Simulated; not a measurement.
**Run report: GaSb, single-point calculation**

GaSb (F-43m, 2 atoms in the cell), computed with DFT, PBE, plane waves, PAW, no spin polarisation.

The structure derives from an entry of the Crystallography Open Database. Figures and captions count atoms from 1; the log counts them from 0 in places.

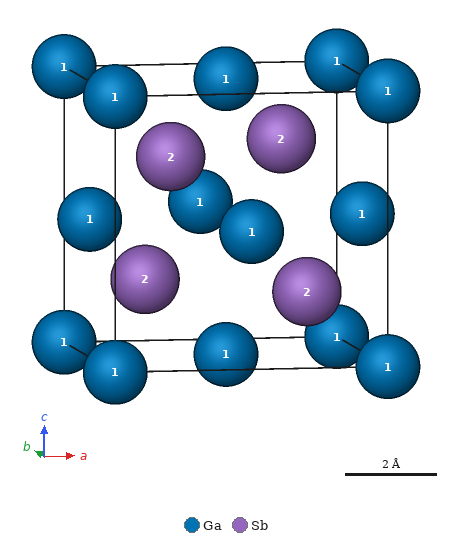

The structure as given in the input (spheres-only view of the cell 4 times as large as that of the calculation, set on its symmetry axes, seen slightly off an axis; atoms are numbered from 1 in the order of the input). An atom can appear more than once, as a periodic image.

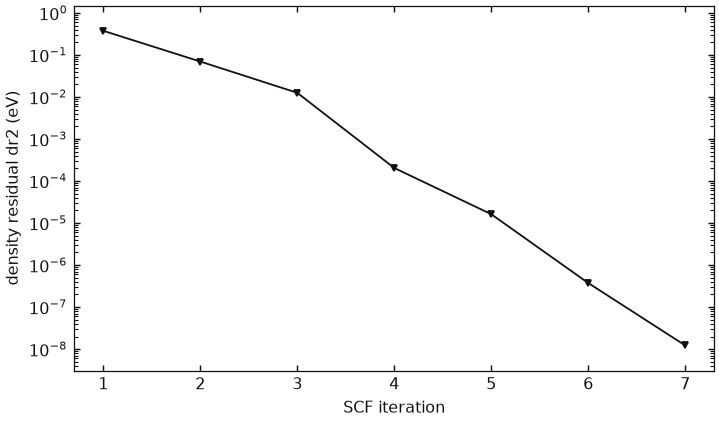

Convergence of the self-consistent field: density residual dr2 against the SCF iteration. The residual falls at every step.

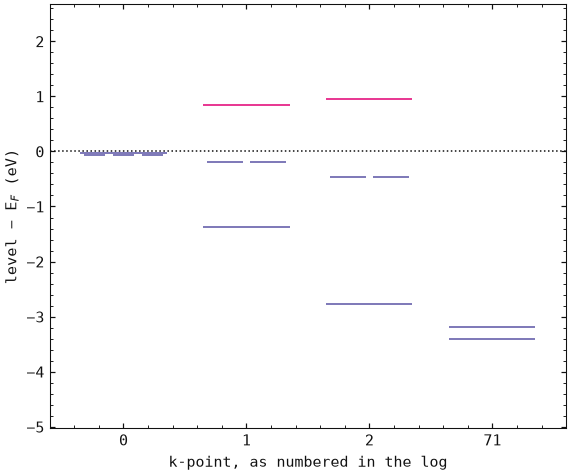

Kohn–Sham levels near the Fermi level (dotted) at the few k-points that the log prints; levels within 0.02 eV of each other stand side by side. The system is metallic on the full mesh.

The input that produced these results follows, with the program's output.

Input:
```yaml
crystal:
  lattice:
    - [0.0, 3.059, 3.059]
    - [3.059, 0.0, 3.059]
    - [3.059, 3.059, 0.0]
  atoms:
    - { symbol: Ga, position: [0.0, 0.0, 0.0] }
    - { symbol: Sb, position: [0.25, 0.25, 0.25] }
basis:
  ecutwfc: 420
kpoints:
  mp_grid: { grid: [12, 12, 12] }
hamiltonian:
  xc: pbe
scf:
  occupations: { method: gaussian, width: 0.1 }
  initial_density: { chi_scale: 0.1 }
output:
  forces: true
  eigenvalues: true
  stress: true
```

Run as:
```bash
dft run input.yaml --threads 1 --pin off --max-ram 2560MiB --backend cpu --events-out ev --progress --plain --runs-dir out
```

Output:
```
Engine: dft, aarch64-unknown-linux-gnu
Pseudopotentials: kind: paw
Pseudopotential: Ga, paw, valence charge 13, recommended cutoff 420 eV (normal), Ga.paw
Pseudopotential: Sb, paw, valence charge 15, recommended cutoff 420 eV (normal), Sb.paw
Functional definition: PBE
  parameter kappa = 0.804
  parameter beta = 0.06672455060314922
  exchange = pbe_x(kappa = kappa, mu = beta*pi^2/3)
  correlation = pbe_c(beta = beta)
Crystal: 2 atoms, lattice volume = 57.249 Å³
Basis set: ecut = 420 eV, 1139 PW (Γ), exchange–correlation on 60×60×60 points (8 copies of the dense FFT grid, shifted against one another)
Bands: 18, of which v1, the nominal top of the filled ones, is band 14 counted from 1 (13 counted from 0)
Symmetry: 24 space group operations
Space group: F-43m (ITA 216), of the structure as read, at distance tolerance 3.9e-5 Å
k-points: 72 of 1728 (time reversal used)
Non-local potential: Ga, projectors of the file, l = 0: 2, l = 1: 2, l = 2: 3, l = 3: 1
Non-local potential: Sb, projectors of the file, l = 0: 2, l = 1: 2, l = 2: 2, l = 3: 2
PAW form: soft (Blöchl's): semilocal exchange-correlation on the pseudo side does not see the compensation charge
PAW one-centre angular grid: Ga, 590 points (default); XC on 64 Gauss nodes
PAW one-centre angular grid: Sb, 590 points (default); XC on 64 Gauss nodes
Initial density: superposition of atomic densities (chi_scale 0.1, normalization cell, long waves kept (reshape's long-wave potential 0.00 eV rms))
Initial wavefunctions: pseudopotential atomic-orbital guess
Functional: x = pbe(κ = 0.804, μ = 0.2195149727645171), c = pbe(β = 0.06672455060314922)
SCF iter   1: F=—  HF=-10267.879604 eV  |F-HF|=—  |Δ(HF+E_count)|=         —  Δρ=2.83e-2  dr2=3.76e-1  ethr=3.10e-3  ⟨swp⟩=5.8  Hψ=6444  notcnv=0
preconditioner: auto → none  [insulator: Δε(μ)=0.385 eV  Ē_g=14.764 eV  σ=0.100 eV  W_gap=0.76  n_scr=14 (ndim 8)  ℏωp=20.8 eV  f_vac=0.007  D(μ)=0.03/eV (n_scr^D=0)  ε∞_Penn≈3.0]
SCF iter   2: F=—  HF=-10267.825403 eV  |F-HF|=—  |Δ(HF+E_count)|=   5.42e-2  Δρ=1.32e-2  dr2=6.98e-2  ethr=1.34e-3  ⟨swp⟩=2.0  Hψ=2161  notcnv=0
SCF iter   3: F=—  HF=-10267.827448 eV  |F-HF|=—  |Δ(HF+E_count)|=   2.04e-3  Δρ=4.65e-3  dr2=1.26e-2  ethr=2.49e-4  ⟨swp⟩=2.0  Hψ=2232  notcnv=0
SCF iter   4: F=—  HF=-10267.821048 eV  |F-HF|=—  |Δ(HF+E_count)|=   6.40e-3  Δρ=8.19e-4  dr2=2.05e-4  ethr=4.51e-5  ⟨swp⟩=2.0  Hψ=2224  notcnv=0
SCF iter   5: F=—  HF=-10267.821069 eV  |F-HF|=—  |Δ(HF+E_count)|=   2.11e-5  Δρ=2.70e-4  dr2=1.63e-5  ethr=7.33e-7  ⟨swp⟩=2.0  Hψ=1957  notcnv=0
SCF iter   6: F=—  HF=-10267.821083 eV  |F-HF|=—  |Δ(HF+E_count)|=   1.38e-5  Δρ=3.07e-5  dr2=3.76e-7  ethr=5.84e-8  ⟨swp⟩=3.0  Hψ=1945  notcnv=0
SCF iter   7: F=-10267.821084 eV  HF=-10267.821084 eV  |F-HF|=8.13e-9  |Δ(HF+E_count)|=   7.00e-7  Δρ=4.97e-6  dr2=1.23e-8  ethr=3.57e-10  ⟨swp⟩=6.7  Hψ=6282  notcnv=0
SCF 1 converged in 7 iterations: F = -10267.821084 eV  dr2 = 1.23e-8
  greatest PAW one-centre occupation: 0.995 electrons in one spin orbital (limit 2), on the Sb atom at site 1 (counted from 0), in its partial waves of l = 2
SCF converged after 7 iterations
Free energy (F): -10267.821084 eV
Harris-Foulkes:  -10267.821084 eV  (|F-HF|=8.13e-9)
Internal energy: -10267.820962 eV  (E = F + TS)
E sigma→0 (E₀):  -10267.821023 eV
Entropy (-TS):   -0.000122 eV (-0.061 meV/atom)
Fermi energy:    7.771025 eV
--- Per-component energies (eV) ---
  E_band       = -260.979691
  E_kinetic    = 323.147342
  E_local      = -3913.665519  (includes V_loc(G=0)·N_el)
  E_nonlocal   = 787.136942
  E_hartree    = 1801.629262
  E_xc         = -207.434920
  E_vxc        = -154.115669  (∫ρ·V_xc dr)
  E_paw        = -6564.714834  (= ΣΔE_a)
  E_vpaw       = -906.736725  (= ΣTr[D̂ρ^β])
  E_aug_tail   = -0.000096  (compensation charges beyond the density's cutoff)
  E_ewald      = -2493.919138
  E_smearing   = -0.000122  (= −TS)
  E_closure    = -0.000000  (closes the sum)
  Σ components = -10267.821084   (vs F -10267.821084, Δ=0.00e0)
--- Forces (eV/Å), atoms counted from 1 ---
  atom   1  Ga     0.00000000    -0.00000000    -0.00000000
  atom   2  Sb    -0.00000000     0.00000000    -0.00000000
  max |Σ_I F_I| component: 7.40e-17 eV/Å
--- Stress (GPa, compression-positive) ---
        2.328255       0.000000      -0.000000
        0.000000       2.328255       0.000000
       -0.000000       0.000000       2.328255
  P = ⅓ Tr σ = 2.3283 GPa (23.283 kbar)
--- Band table (eV; the first three rows and the last of 72) ---
  k-point 0: bands = ["-21.0551", "-21.0551", "-21.0551", "-21.0358", "-21.0358", "-7.2897", "-7.2897", "-7.2897", "-7.2403", "-7.2403", "-3.7699", "7.7073", "7.7073", "7.7073", "7.7414", "10.4960", "10.4960", "10.4960"]
  k-point 1: bands = ["-21.0551", "-21.0549", "-21.0549", "-21.0357", "-21.0357", "-7.2917", "-7.2888", "-7.2888", "-7.2404", "-7.2404", "-3.6983", "6.4018", "7.5844", "7.5844", "8.6066", "10.6654", "10.6654", "10.7539"]
  k-point 2: bands = ["-21.0550", "-21.0544", "-21.0544", "-21.0356", "-21.0356", "-7.2971", "-7.2865", "-7.2865", "-7.2407", "-7.2407", "-3.4879", "5.0064", "7.3063", "7.3063", "8.7228", "11.0378", "11.0378", "11.6675"]
  k-point 71: bands = ["-21.0545", "-21.0529", "-21.0492", "-21.0363", "-21.0338", "-7.3299", "-7.2712", "-7.2665", "-7.2462", "-7.2411", "-1.2784", "1.0437", "4.3660", "4.5876", "11.3962", "12.0430", "12.1280", "12.4804"]
```

Key numbers:

```json
{"quantity": "outcome", "value": "converged"}
{"quantity": "space group (tolerance 0.01 Å)", "value": "F-43m (216)"}
{"quantity": "electrons treated", "value": "28"}
{"quantity": "free energy", "value": "−10267.8211 eV"}
{"quantity": "Fermi energy", "value": "7.771 eV"}
{"quantity": "gap on the k-point mesh", "value": "0.03 eV by band count, under the smearing"}
{"quantity": "pressure", "value": "2.33 GPa"}
{"quantity": "largest force (length of the vector)", "value": "under 0.001 eV/Å"}
{"quantity": "hardware", "value": "1 thread of Arm Neoverse V2, 24 GiB of memory available, shared host"}
{"quantity": "wall time", "value": "6.6 s"}
{"quantity": "peak memory", "value": "0.36 GiB"}
```

Remarks:

Settings chosen away from the usual ones: scf.initial_density.chi_scale set to 0.1.
